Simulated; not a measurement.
# Lattice vibrations of Tc along high-symmetry lines

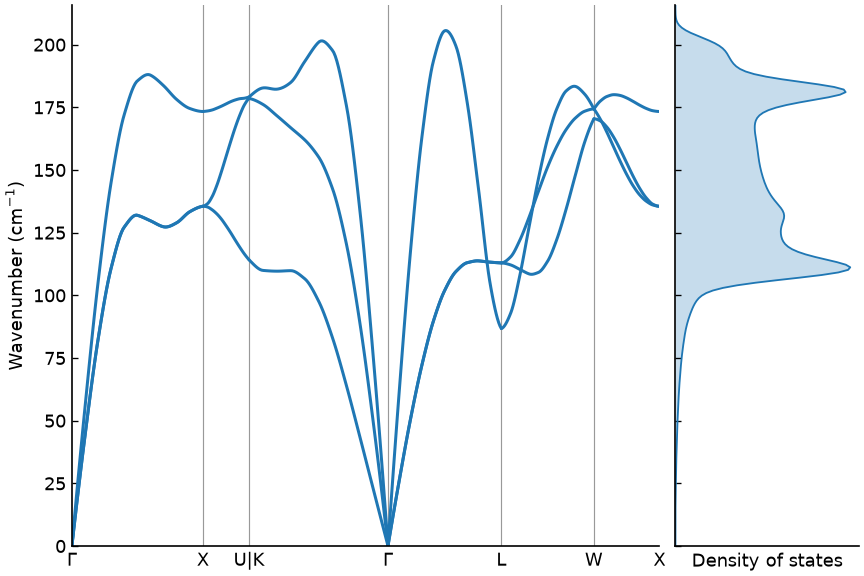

Tc (space group Fm3̄m, No. 225); a = 3.832 Å. Frequencies computed with PBEsol from force constants that density-functional perturbation theory gave on 4 × 4 × 4 wavevectors (a plane-wave cutoff of 500 eV and 20 × 20 × 20 k-points), at the computed lattice constants. The density of states is smoothed a little.

There is one atom in the primitive cell, so all three branches are acoustic. On the lines shown the spectrum ends at 206 cm⁻¹, between Γ and L, about 50 % of the way from Γ. Half of the modes lie below 144 cm⁻¹. The slopes of the acoustic branches next to Γ give speeds of sound towards X of 5.0 km/s for the two transverse waves and 6.4 km/s for the longitudinal one. The zero-point energy comes to 27.1 meV per atom.

Tc normally takes another structure (P6₃/mmc).

The underlying crystal structure is not the ambient form of Tc, or its cell was measured under non-ambient conditions.

Measured cost: 2.4 min on 4 threads of Intel Xeon Platinum 8488C (Sapphire Rapids), shared host (DFPT phonons, PBEsol, Tc, 1 atom, k-mesh 20×20×20, cutoff 500 eV, q-mesh 4×4×4).
